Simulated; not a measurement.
# Relaxation around Hf on the Ge site in Ge₃N₄

Hf on the Ge site in Ge₃N₄, a crystal with space group P6₃/m: charge state −1, in a supercell of 56 atoms whose total spin moment was set to 1 μB. The atoms were relaxed with PBEsol.

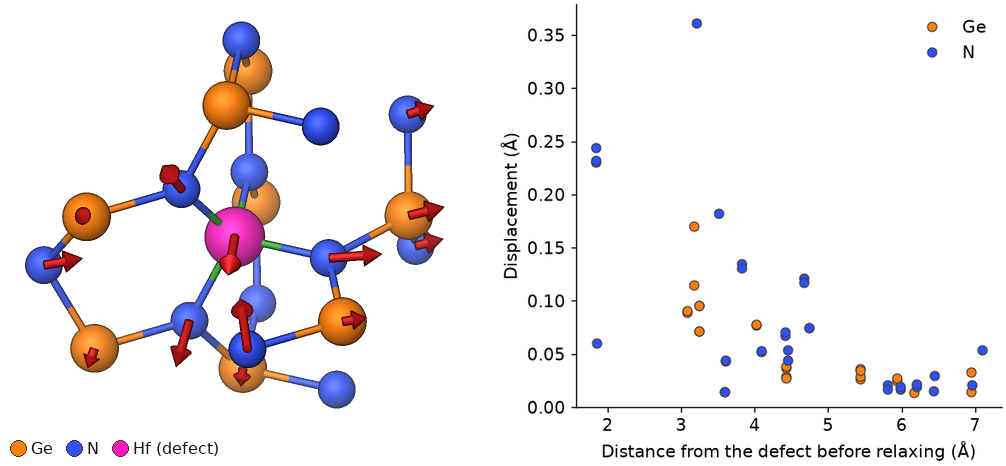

Left: the surroundings of the defect before relaxing, with arrows 4 times as long as the displacements. Right: how far each other atom moves.

The nearest neighbours of the Hf atom are four N. Their distance from it grows from 1.84 to 2.02 Å on average. They don't all do so alike: afterwards they lie between 2.00 and 2.07 Å away. Hf itself leaves the site's centre by 0.28 Å. The largest displacement of another atom is 0.36 Å; beyond 4.0 Å, half the shortest distance between a defect and its periodic image, no atom moves by more than 0.13 Å.

Run time: 3 min on 4 threads of Arm Neoverse V1, shared host (relaxation of atoms, PBEsol, spin-polarised, HfGe23N32, 56 atoms, charge -1, k-mesh 1×1×1, cutoff 420 eV).
